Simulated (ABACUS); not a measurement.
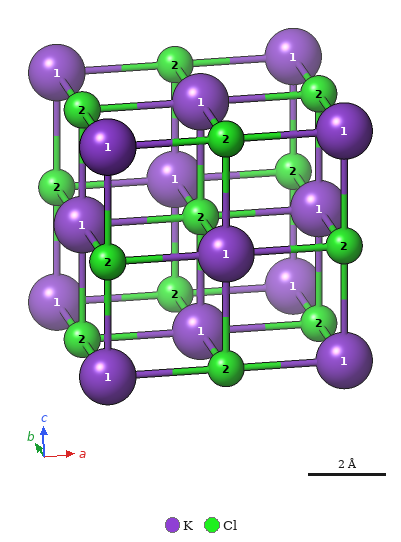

**Figure 1.** The input geometry (ball-and-stick view of the cell 4 times as large as that of the calculation, set on its symmetry axes, seen slightly off an axis; atoms are numbered from 1 in the order of the input). Near neighbours in the crystal (not all of them lie inside the picture): K has 6 Cl at 3.15 Å; Cl has 6 K at 3.15 Å.

# KCl: band-structure run (part 1 of 2)

KCl (Fm-3m, 2 atoms in the cell), computed with Kohn-Sham DFT of a periodic cell, TASK, SG15 ONCV 1.2 PBE, no spin polarisation (ABACUS 3.10.1).

The structure derives from an entry of the Crystallography Open Database.

The input
```python
"""ABACUS run from a structure file: ASE reads it, the script writes STRU, KPT and INPUT."""
import re
import subprocess
from ase.io import read
from ase.units import Bohr

atoms = read("KCl.cif")
atoms = atoms[(-atoms.numbers).argsort(kind="stable")]  # ABACUS lists atoms element by element
pseudo = {'K': 'K_ONCV_PBE-1.2.upf', 'Cl': 'Cl_ONCV_PBE-1.2.upf'}
orbital = {}
magmoms = None
kmesh = [4, 4, 4]
params = {
    'suffix': 'KCl',
    'calculation': 'scf',
    'basis_type': 'pw',
    'pseudo_dir': './',
    'symmetry': 1,
    'dft_functional': 'MGGA_X_TASK+LDA_C_PW',
    'ecutwfc': 86,
    'pseudo_rcut': 10,
    'nspin': 1,
    'nbands': 18,
    'ks_solver': 'dav',
    'smearing_method': 'fd',
    'smearing_sigma': 0.00367493,
    'scf_thr': 1e-08,
    'scf_nmax': 100,
    'mixing_type': 'broyden',
    'mixing_beta': 0.7,
    'cal_force': 1,
    'cal_stress': 1,
    'mixing_tau': 1,
    'out_chg': 1,
    'kpar': 4,
}

symbols = atoms.get_chemical_symbols()
elements = list(dict.fromkeys(symbols))
lines = ["ATOMIC_SPECIES"] + [f"{e} {atoms.get_masses()[symbols.index(e)]:.4f} {pseudo[e]}" for e in elements]
if orbital:
    lines += ["", "NUMERICAL_ORBITAL"] + [orbital[e] for e in elements]
lines += ["", "LATTICE_CONSTANT", f"{1 / Bohr:.10f}", "", "LATTICE_VECTORS"]
lines += [" ".join(f"{x:.10f}" for x in v) for v in atoms.cell]
lines += ["", "ATOMIC_POSITIONS", "Direct"]
for e in elements:
    lines += ["", e, "0.0", str(symbols.count(e))]
    for i, p in enumerate(atoms.get_scaled_positions(wrap=False)):
        if symbols[i] == e:
            mag = "" if magmoms is None else " mag " + " ".join(str(x) for x in (magmoms[i] if isinstance(magmoms[i], list) else [magmoms[i]]))
            lines.append(" ".join(f"{x:.10f}" for x in p) + " 1 1 1" + mag)
open("STRU", "w").write("\n".join(lines) + "\n")
open("KPT", "w").write("K_POINTS\n0\nGamma\n%d %d %d 0 0 0\n" % tuple(kmesh))
open("INPUT", "w").write("INPUT_PARAMETERS\n" + "".join(f"{k:<20s}{v}\n" for k, v in params.items()))

done = subprocess.run(['mpirun', '-np', '4', 'abacus'])
if done.returncode:
    raise SystemExit(done.returncode)
log = open("OUT.KCl/running_scf.log").read()
print("final energy (eV):", re.findall(r"FINAL_ETOT_IS (\S+)", log))
```

File KCl.cif
```
data_KCl
_cell_length_a 4.44978055
_cell_length_b 4.44978055
_cell_length_c 4.44978055
_cell_angle_alpha 60.00000000
_cell_angle_beta 60.00000000
_cell_angle_gamma 60.00000000
_space_group_name_H-M_alt 'P1'
_space_group_name_Hall 'P 1'
_space_group_IT_number 1
loop_
_space_group_symop_operation_xyz
'x,y,z'
loop_
_atom_site_label
_atom_site_type_symbol
_atom_site_symmetry_multiplicity
_atom_site_Wyckoff_symbol
_atom_site_fract_x
_atom_site_fract_y
_atom_site_fract_z
_atom_site_occupancy
K1 K 1 a 0.0000000000 0.0000000000 0.0000000000 1
Cl1 Cl 1 a 0.5000000000 0.5000000000 0.5000000000 1
```

File INPUT
```
INPUT_PARAMETERS
suffix              KCl
calculation         scf
basis_type          pw
pseudo_dir          ./
symmetry            1
dft_functional      MGGA_X_TASK+LDA_C_PW
ecutwfc             86
pseudo_rcut         10
nspin               1
nbands              18
ks_solver           dav
smearing_method     fd
smearing_sigma      0.00367493
scf_thr             1e-08
scf_nmax            100
mixing_type         broyden
mixing_beta         0.7
cal_force           1
cal_stress          1
mixing_tau          1
out_chg             1
kpar                4
```

File STRU
```
ATOMIC_SPECIES
K 39.0983 K_ONCV_PBE-1.2.upf
Cl 35.4500 Cl_ONCV_PBE-1.2.upf

LATTICE_CONSTANT
1.8897261258

LATTICE_VECTORS
4.4497805500 0.0000000000 0.0000000000
2.2248902750 3.8536229976 0.0000000000
2.2248902750 1.2845409992 3.6332306050

ATOMIC_POSITIONS
Direct

K
0.0
1
0.0000000000 0.0000000000 0.0000000000 1 1 1

Cl
0.0
1
0.5000000000 0.5000000000 0.5000000000 1 1 1
```

File KPT
```
K_POINTS
0
Gamma
4 4 4 0 0 0
```

Machine: 4 threads of AMD EPYC (Zen 3), 16 GiB of memory available, shared host.

Launched with:
```bash
OMP_NUM_THREADS=1 python run_abacus.py > log
```

What the program printed
```
ABACUS v3.10.1

               Atomic-orbital Based Ab-initio Computation at UStc

 ------------------------------------------------------------------------------------

 READING GENERAL INFORMATION
                           global_out_dir = OUT.KCl/
                           global_in_card = INPUT
                               pseudo_dir = ./
                              orbital_dir =
                                    DSIZE = 4
                                    GSIZE = 1

 READING UNITCELL INFORMATION
                                    ntype = 2
                  lattice constant (Bohr) = 1.88973
              lattice constant (Angstrom) = 1

 READING ATOM TYPE 1
                               atom label = K
                      L=0, number of zeta = 1
                      L=1, number of zeta = 1
                      L=2, number of zeta = 1
             number of atom for this type = 1

 READING ATOM TYPE 2
                               atom label = Cl
                      L=0, number of zeta = 1
                      L=1, number of zeta = 1
                      L=2, number of zeta = 1
             number of atom for this type = 1

                        TOTAL ATOM NUMBER = 2
DIRECT COORDINATES
    atom                   x                   y                   z     mag                  vx                  vy                  vz
taud_K1            0.0000000000        0.0000000000        0.0000000000  0.0000        0.0000000000        0.0000000000        0.0000000000
taud_Cl1            0.5000000000        0.5000000000        0.5000000000  0.0000        0.0000000000        0.0000000000        0.0000000000

                          Volume (Bohr^3) = 420.434
                             Volume (A^3) = 62.3018

 Lattice vectors: (Cartesian coordinate: in unit of a_0)
             +4.44978                  +0                  +0
             +2.22489            +3.85362                  +0
             +2.22489            +1.28454            +3.63323
 Reciprocal vectors: (Cartesian coordinate: in unit of 2 pi/a_0)
             +0.22473           -0.129748          -0.0917457
                   -0           +0.259496          -0.0917457
                   +0                  -0           +0.275237
 The esolver type has been set to : ksdft_pw

                PAO radial cut off (Bohr) = 10

 Read in pseudopotential file is K_ONCV_PBE-1.2.upf
                     pseudopotential type = NC
          exchange-correlation functional = PBE
                 nonlocal core correction = 0
                        valence electrons = 9
                                     lmax = 2
                           number of zeta = 0
                     number of projectors = 6
                           L of projector = 0
                           L of projector = 0
                           L of projector = 1
                           L of projector = 1
                           L of projector = 2
                           L of projector = 2
 XC functional updated to : MGGA_X_TASK+LDA_C_PW
          exchange-correlation functional = MGGA_X_TASK+LDA_C_PW
                PAO radial cut off (Bohr) = 10

 Read in pseudopotential file is Cl_ONCV_PBE-1.2.upf
                     pseudopotential type = NC
          exchange-correlation functional = PBE
                 nonlocal core correction = 0
                        valence electrons = 7
                                     lmax = 1
                           number of zeta = 0
                     number of projectors = 4
                           L of projector = 0
                           L of projector = 0
                           L of projector = 1
                           L of projector = 1
 XC functional updated to : MGGA_X_TASK+LDA_C_PW
          exchange-correlation functional = MGGA_X_TASK+LDA_C_PW
     initial pseudo atomic orbital number = 0

 SETUP THE ELECTRONS NUMBER
             electron number of element K = 9
       total electron number of element K = 9
            electron number of element Cl = 7
      total electron number of element Cl = 7
            AUTOSET number of electrons:  = 16
                           occupied bands = 8
                                   NBANDS = 18
                                   NLOCAL = 18

%%%%%%%%%%%%%%%%%%%%%%%%%%%%%%%%%%%%%%%%%%%%%%%%%%%%%%%%%%%%%%%%%%%%%%%%%%%%%%%%%%%%%%%%%%%%%%%%%%%%%%%%%%
 Warning: the number of valence electrons in pseudopotential > 1 for K: [Ar] 4s1
 Pseudopotentials with additional electrons can yield (more) accurate outcomes, but may be less efficient.
 If you're confident that your chosen pseudopotential is appropriate, you can safely ignore this warning.
%%%%%%%%%%%%%%%%%%%%%%%%%%%%%%%%%%%%%%%%%%%%%%%%%%%%%%%%%%%%%%%%%%%%%%%%%%%%%%%%%%%%%%%%%%%%%%%%%%%%%%%%%%

 SETUP THE PLANE WAVE BASIS
 energy cutoff for charge/potential (unit:Ry) = 344
            fft grid for charge/potential = [ 50, 50, 50 ]
                        fft grid division = [ 1, 1, 1 ]
        big fft grid for charge/potential = [ 50, 50, 50 ]
                                     nbxx = 125000
                                     nrxx = 125000

 SETUP PLANE WAVES FOR CHARGE/POTENTIAL
                    number of plane waves = 45239
                         number of sticks = 1663

 PARALLEL PW FOR CHARGE/POTENTIAL
     PROC   COLUMNS(POT)             PW
        1           1663          45239
 --------------- sum -------------------
        1           1663          45239
                            number of |g| = 414
                                  max |g| = 31.1103
                                  min |g| = 0

----------- Double Check Mixing Parameters Begin ------------
mixing_type: broyden
mixing_beta: 0.7
mixing_gg0: 1
mixing_gg0_min: 0.1
mixing_ndim: 8
----------- Double Check Mixing Parameters End ------------

 LATTICE VECTORS: (CARTESIAN COORDINATE: IN UNIT OF A0)
             +4.44978                  +0                  +0
             +2.22489            +3.85362                  +0
             +2.22489            +1.28454            +3.63323
                       right hand lattice = 1
                                   NORM_A = 4.44978
                                   NORM_B = 4.44978
                                   NORM_C = 4.44978
                           ALPHA (DEGREE) = 60
                           BETA  (DEGREE) = 60
                           GAMMA (DEGREE) = 60

 The lattice vectors have been changed (STRU_SIMPLE.cif)

(for optimal symmetric configuration:)
                             BRAVAIS TYPE = 3
                     BRAVAIS LATTICE NAME = 03. Cubic F (face-centered)
                                    ibrav = 3
                                    IBRAV = 3
                                  BRAVAIS = FACE CENTERED CUBIC
                       LATTICE CONSTANT A = 6.29294
Original cell was already a primitive cell.
                        ROTATION MATRICES = 48
              PURE POINT GROUP OPERATIONS = 48
                   SPACE GROUP OPERATIONS = 48
                              POINT GROUP = O_h
               POINT GROUP IN SPACE GROUP = O_h

 SETUP K-POINTS
                                    nspin = 1
                   Input type of k points = Monkhorst-Pack(Gamma)
                                   nkstot = 64
                       right hand lattice = 1
(for reciprocal lattice: )
                             BRAVAIS TYPE = 2
                     BRAVAIS LATTICE NAME = 02. Cubic I (body-centered)
                                    ibrav = 2
                       right hand lattice = 1
(for k-lattice: )
                             BRAVAIS TYPE = 2
                     BRAVAIS LATTICE NAME = 02. Cubic I (body-centered)
                                    ibrav = 2
                       right hand lattice = 1
                        ROTATION MATRICES = 48
                               nkstot_ibz = 8
K-POINTS REDUCTION ACCORDING TO SYMMETRY
     IBZ    DIRECT_X    DIRECT_Y    DIRECT_Z  WEIGHT  ibz2bz
       1  0.00000000  0.00000000  0.00000000  0.0156       0
       2  0.25000000  0.25000000  0.25000000  0.1250       1
       3  0.50000000  0.50000000  0.50000000  0.0625       2
       4  0.25000000  0.25000000  0.00000000  0.0938       5
       5  0.50000000  0.50000000  0.25000000  0.3750       6
       6  0.50000000  0.25000000  0.25000000  0.1875       7
       7  0.50000000  0.50000000  0.00000000  0.0469      10
       8  0.50000000  0.25000000 -0.25000000  0.0938      27

                               nkstot now = 8
[... K-POINTS DIRECT COORDINATES: 8 rows ...]

           k-point number in this process = 2
       minimum distributed K point number = 2
[... stars of the k points ...]

[... K-POINTS CARTESIAN COORDINATES: 2 rows ...]

[... K-POINTS DIRECT COORDINATES: 2 rows ...]

 SETUP PLANE WAVES FOR WAVE FUNCTIONS
     energy cutoff for wavefunc (unit:Ry) = 86
              fft grid for wave functions = [ 50, 50, 50 ]
                    number of plane waves = 6081
                         number of sticks = 439

 PARALLEL PW FOR WAVE FUNCTIONS
     PROC   COLUMNS(POT)             PW
        1            439           6081
 --------------- sum -------------------
        1            439           6081

 SETUP NONLOCAL PSEUDOPOTENTIALS IN PLANE WAVE BASIS
 K non-local projectors:
 projector 1 L=0
 projector 2 L=0
 projector 3 L=1
 projector 4 L=1
 projector 5 L=2
 projector 6 L=2
 Cl non-local projectors:
 projector 1 L=0
 projector 2 L=0
 projector 3 L=1
 projector 4 L=1
      TOTAL NUMBER OF NONLOCAL PROJECTORS = 26

 Init Non-Local PseudoPotential table :
 Init Non-Local-Pseudopotential done.

                                     npwx = 5769
```
